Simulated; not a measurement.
Single-point calculation of Al$_{3}$Cu$_{2}$

Al$_{3}$Cu$_{2}$ (P-3m1, 5 atoms in the cell), computed with DFT PBE, scalar-relativistic, plane waves, PAW, PAW set soft_1, no spin polarisation.

The structure derives from a Materials Project entry.

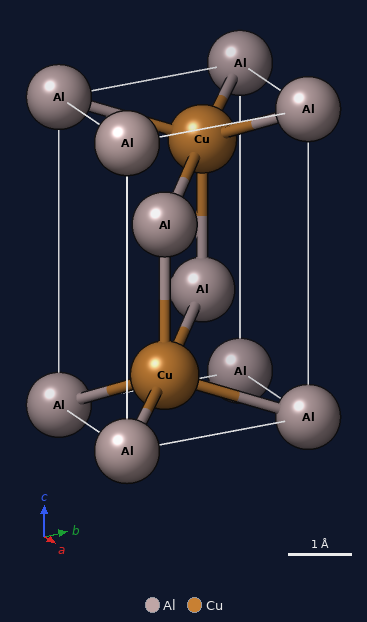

The structure as given in the input (ball-and-stick view of the cell of the calculation, seen slightly off an axis). An atom can appear more than once, as a periodic image.

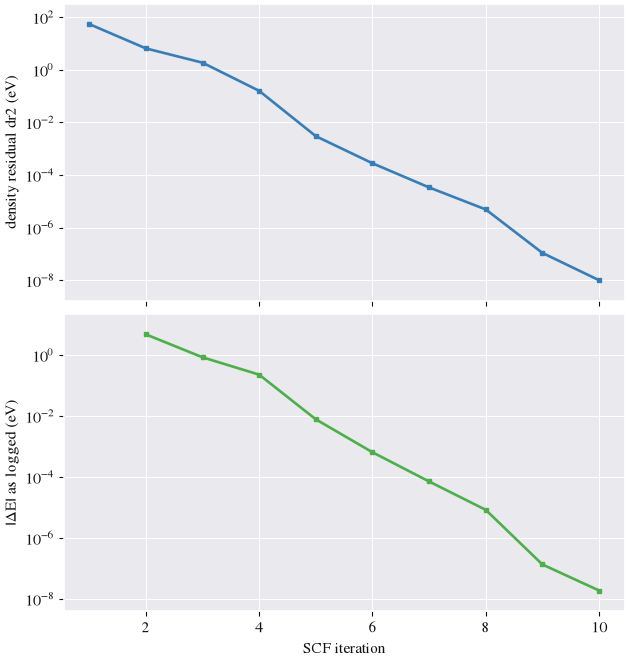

Convergence of the self-consistent field: density residual dr2 and size of the energy change against the SCF iteration. The residual falls at every step.

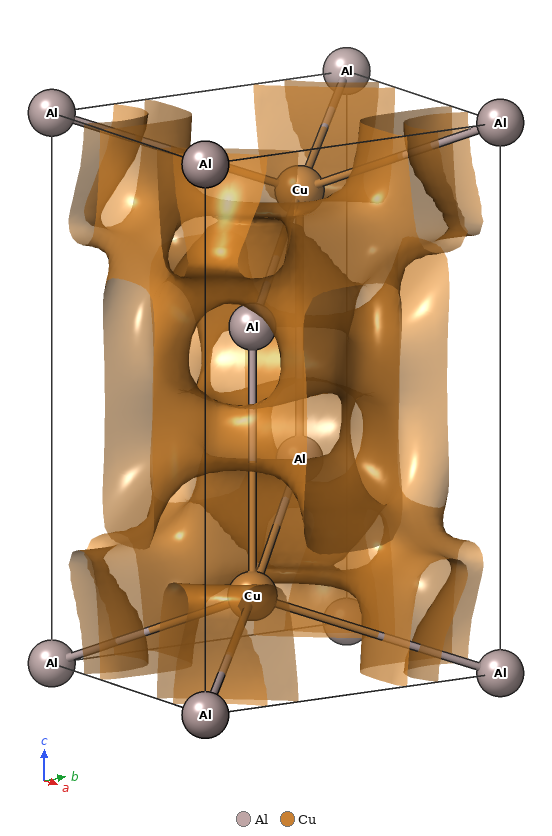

Isosurface of the ELF at 0.5 (orange), seen slightly off an axis. Only the valence region is drawn (cores and ρ < 0.01 e/Å³ removed). Sticks mark near contacts. The outline is the cell set on symmetry axes. Profiles from the grid: Al–Cu (2.46 Å): the ELF is about 0.50 at the midpoint (metallic bonding. Al–Cu (2.52 Å): the ELF is about 0.45 at the midpoint, as expected for nearly free electrons, as in a simple metal. Core electrons are frozen (PAW), so the fields are smoothed inside the atomic spheres.

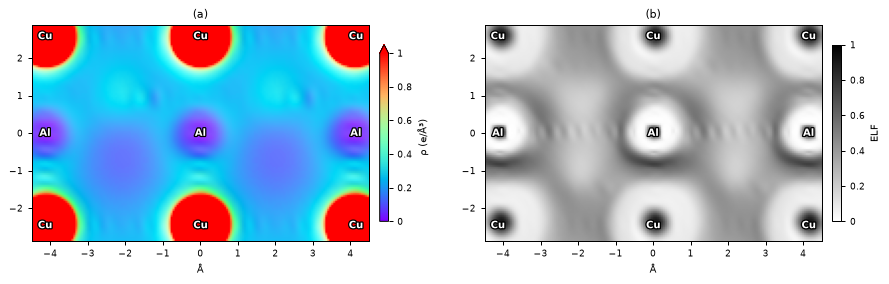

(a) valence charge density (pseudo); (b) electron localisation function on the (010) plane of the conventional cell. Al–Cu (2.46 Å): ρ is about 0.33 e/Å³ halfway; the ELF is about 0.50 at the midpoint (metallic bonding. Al–Cu (2.58 Å): ρ is about 0.25 e/Å³ halfway; the ELF is about 0.40 at the midpoint, as expected for nearly free electrons, as in a simple metal. Away from the nuclei the density in this plane falls to 0.11 e/Å³ at its lowest. The strong features right at Cu lie inside the PAW spheres (semicore, d or f shells) and say nothing about bonding.

These pictures come from the run below.

Input
```yaml
crystal:
  lattice:
    - [4.1426965998, 0.0, 0.0]
    - [-2.0713482999, 3.5876804956, 0.0]
    - [0.0, 0.0, 5.0400209509]
  atoms:
    - { symbol: Al, position: [0.0, 0.0, 0.0] }
    - { symbol: Al, position: [0.3333333333, 0.6666666667, 0.3512231722] }
    - { symbol: Al, position: [0.6666666667, 0.3333333333, 0.6487768278] }
    - { symbol: Cu, position: [0.3333333333, 0.6666666667, 0.8402404613] }
    - { symbol: Cu, position: [0.6666666667, 0.3333333333, 0.1597595387] }
basis:
  ecutwfc: 520.0
kpoints:
  mp_grid: { grid: [12, 12, 8] }
hamiltonian:
  xc: pbe
  pseudopotentials: { kind: paw, paw: { folder: soft_1 } }
scf:
  occupations: { method: gaussian, width: 0.15 }
output:
  forces: true
  stress: true
  eigenvalues: true
  write_density: true
  write_potential: true
  elf: true
  volumetric_format: npy
```

Run as:
```bash
dft run input.yaml --threads 4 --pin off --max-ram 8192MiB --backend cpu --events-out ev --progress --plain --runs-dir out
```

What the program printed
```
Engine: dft, aarch64-unknown-linux-gnu
Pseudopotentials: kind: paw
Pseudopotential: Al, paw, valence charge 3, recommended cutoff 420 eV (normal), [file]
Pseudopotential: Cu, paw, valence charge 19, recommended cutoff 420 eV (normal), [file]
Functional definition: PBE
  parameter kappa = 0.804
  parameter beta = 0.06672455060314922
  exchange = pbe_x(kappa = kappa, mu = beta*pi^2/3)
  correlation = pbe_c(beta = beta)
Crystal: 5 atoms, lattice volume = 74.908 Å³
Basis set: ecut = 520 eV, 2029 PW (Γ), exchange–correlation on 64×64×80 points (8 copies of the dense FFT grid, shifted against one another)
Bands: 29, of which v1, the nominal top of the filled ones, is band 24 counted from 1 (23 counted from 0)
Symmetry: 12 space group operations
Space group: P-3m1 (ITA 164), of the structure as read, at distance tolerance 4.2e-5 Å
k-points: 131 of 1152
Non-local potential: Al, projectors of the file, l = 0: 2, l = 1: 2, l = 2: 1
Non-local potential: Cu, projectors of the file, l = 0: 3, l = 1: 2, l = 2: 3, l = 3: 1
PAW form: soft (Blöchl's): semilocal exchange-correlation on the pseudo side does not see the compensation charge
PAW one-centre angular grid: Al, 110 points (default); XC on 64 Gauss nodes
PAW one-centre angular grid: Cu, 590 points (default); XC on 64 Gauss nodes
Initial density: superposition of atomic densities (chi_scale 0.1, normalization cell, long waves kept (reshape's long-wave potential 0.00 eV rms))
Initial wavefunctions: pseudopotential atomic-orbital guess
Functional: x = pbe(κ = 0.804, μ = 0.2195149727645171), c = pbe(β = 0.06672455060314922)
SCF iter   1: F=—  HF=-14869.570721 eV  |F-HF|=—  |Δ(HF+E_count)|=         —  Δρ=3.23e-1  dr2=5.48e1  ethr=3.10e-3  ⟨swp⟩=6.2  Hψ=16323  notcnv=0
preconditioner: auto → Kerker (q_TF=auto, 2.524 Å⁻¹)  [metal: Δε(μ)=0.000 eV  Ē_g=6.211 eV  σ=0.150 eV  W_gap=0.00  n_scr=22 (ndim 8)  ℏωp=23.9 eV  f_vac=0.000  D(μ)=1.86/eV (n_scr^D=8)]
SCF iter   2: F=—  HF=-14864.786595 eV  |F-HF|=—  |Δ(HF+E_count)|=    4.78e0  Δρ=9.96e-2  dr2=6.53e0  ethr=3.10e-3  ⟨swp⟩=2.4  Hψ=8607  notcnv=0  defer=101
SCF iter   3: F=—  HF=-14863.939825 eV  |F-HF|=—  |Δ(HF+E_count)|=   8.47e-1  Δρ=5.09e-2  dr2=1.87e0  ethr=3.10e-3  ⟨swp⟩=2.0  Hψ=5431  notcnv=0  defer=109
SCF iter   4: F=—  HF=-14863.712178 eV  |F-HF|=—  |Δ(HF+E_count)|=   2.28e-1  Δρ=1.17e-2  dr2=1.59e-1  ethr=3.10e-3  ⟨swp⟩=2.5  Hψ=5630  notcnv=0  defer=112
SCF iter   5: F=—  HF=-14863.704366 eV  |F-HF|=—  |Δ(HF+E_count)|=   7.81e-3  Δρ=2.43e-3  dr2=3.01e-3  ethr=3.38e-4  ⟨swp⟩=2.0  Hψ=6918  notcnv=0  defer=111
SCF iter   6: F=—  HF=-14863.705015 eV  |F-HF|=—  |Δ(HF+E_count)|=   6.49e-4  Δρ=5.06e-4  dr2=2.81e-4  ethr=6.41e-6  ⟨swp⟩=2.0  Hψ=6502  notcnv=0  defer=111
SCF iter   7: F=—  HF=-14863.704944 eV  |F-HF|=—  |Δ(HF+E_count)|=   7.13e-5  Δρ=1.34e-4  dr2=3.39e-5  ethr=5.97e-7  ⟨swp⟩=2.1  Hψ=5842  notcnv=0  defer=111
SCF iter   8: F=—  HF=-14863.704952 eV  |F-HF|=—  |Δ(HF+E_count)|=   8.36e-6  Δρ=7.60e-5  dr2=4.94e-6  ethr=7.21e-8  ⟨swp⟩=2.7  Hψ=5661  notcnv=0  defer=111
SCF iter   9: F=—  HF=-14863.704952 eV  |F-HF|=—  |Δ(HF+E_count)|=   1.35e-7  Δρ=1.12e-5  dr2=1.10e-7  ethr=1.05e-8  ⟨swp⟩=2.2  Hψ=5493  notcnv=0  defer=111
SCF iter  10: F=-14863.704952 eV  HF=-14863.704952 eV  |F-HF|=1.04e-8  |Δ(HF+E_count)|=   1.89e-8  Δρ=4.17e-6  dr2=1.01e-8  ethr=2.13e-10  ⟨swp⟩=11.6  Hψ=25210  notcnv=0
SCF 1 converged in 10 iterations: F = -14863.704952 eV  dr2 = 1.01e-8
  greatest PAW one-centre occupation: 0.999 electrons in one spin orbital (limit 2), on the Cu atom at site 4 (counted from 0), in its partial waves of l = 0
SCF converged after 10 iterations
Free energy (F): -14863.704952 eV
Harris-Foulkes:  -14863.704952 eV  (|F-HF|=1.04e-8)
Internal energy: -14863.688230 eV  (E = F + TS)
E sigma→0 (E₀):  -14863.696591 eV
Entropy (-TS):   -0.016722 eV (-3.344 meV/atom)
Fermi energy:    10.739285 eV
--- Per-component energies (eV) ---
  E_band       = -952.699434
  E_kinetic    = 593.407204
  E_local      = -12619.469918  (includes V_loc(G=0)·N_el)
  E_nonlocal   = 1797.282164
  E_hartree    = 5511.802341
  E_xc         = -253.052896
  E_vxc        = -268.416245  (∫ρ·V_xc dr)
  E_paw        = -5030.279458  (= ΣΔE_a)
  E_vpaw       = -1479.098145  (= ΣTr[D̂ρ^β])
  E_aug_tail   = 0.000708  (compensation charges beyond the density's cutoff)
  E_ewald      = -4863.378374
  E_smearing   = -0.016722  (= −TS)
  E_closure    = 0.000000  (closes the sum)
  Σ components = -14863.704952   (vs F -14863.704952, Δ=0.00e0)
--- Forces (eV/Å), atoms counted from 1 ---
  atom   1  Al     0.00000000     0.00000000     0.00000000
  atom   2  Al     0.00000000    -0.00000000     0.00034181
  atom   3  Al     0.00000000     0.00000000    -0.00034181
  atom   4  Cu    -0.00000000    -0.00000000     0.00552126
  atom   5  Cu     0.00000000     0.00000000    -0.00552126
  max |Σ_I F_I| component: 1.73e-18 eV/Å
--- Stress (GPa, compression-positive) ---
        0.014925       0.000000      -0.000000
        0.000000       0.014925       0.000000
       -0.000000       0.000000       0.095694
  P = ⅓ Tr σ = 0.0418 GPa (0.418 kbar)
--- Band table (eV; the first three rows and the last of 131) ---
  k-point 0: bands = ["-103.4267", "-103.4255", "-60.7917", "-60.7867", "-60.7809", "-60.7809", "-60.7753", "-60.7753", "-0.2779", "4.4976", "4.9850", "5.6020", "5.6020", "5.9539", "5.9539", "6.4137", "6.4137", "6.7874", "6.7874", "7.2175", "7.2405", "10.5856", "10.5856", "12.0764", "12.0764", "13.0928", "13.4999", "15.9532", "15.9623"]
  k-point 1: bands = ["-103.4267", "-103.4255", "-60.7917", "-60.7867", "-60.7809", "-60.7809", "-60.7753", "-60.7753", "-0.1909", "3.9065", "5.2379", "5.5888", "5.5888", "5.9460", "5.9460", "6.4348", "6.4348", "6.7539", "6.7873", "6.7873", "8.2162", "10.6848", "10.6848", "12.1267", "12.1267", "13.1123", "13.5531", "15.1626", "15.1626"]
  k-point 2: bands = ["-103.4267", "-103.4255", "-60.7917", "-60.7868", "-60.7809", "-60.7809", "-60.7753", "-60.7753", "0.0642", "3.0014", "5.4218", "5.5594", "5.5594", "5.9252", "5.9252", "6.4903", "6.4903", "6.5802", "6.7812", "6.7812", "9.6200", "10.9759", "10.9759", "12.2615", "12.2615", "13.1695", "13.7001", "14.1380", "14.1380"]
  k-point 130: bands = ["-103.4261", "-103.4261", "-60.7902", "-60.7902", "-60.7817", "-60.7772", "-60.7772", "-60.7746", "4.0807", "4.2373", "4.2373", "4.5986", "4.5986", "5.4833", "6.1371", "6.1371", "6.1691", "6.5005", "6.7554", "6.7554", "7.0365", "7.0860", "7.0860", "8.4077", "15.3729", "15.7770", "15.7770", "16.6872", "16.6872"]
```

Results in brief

| quantity | value |
| --- | --- |
| outcome | converged |
| space group (tolerance 0.01 Å) | P-3m1 (164) |
| electrons treated | 47 |
| free energy | −14863.7050 eV |
| Fermi energy | 10.739 eV |
| gap on the k-point mesh | none (metallic) |
| pressure | 0.04 GPa |
| largest force (length of the vector) | 0.006 eV/Å |
| hardware | 4 threads of Arm Neoverse N1, 98 GiB of memory available, shared host |
| wall time | 16 s (CPU time 60 s) |
| peak memory | 0.58 GiB |
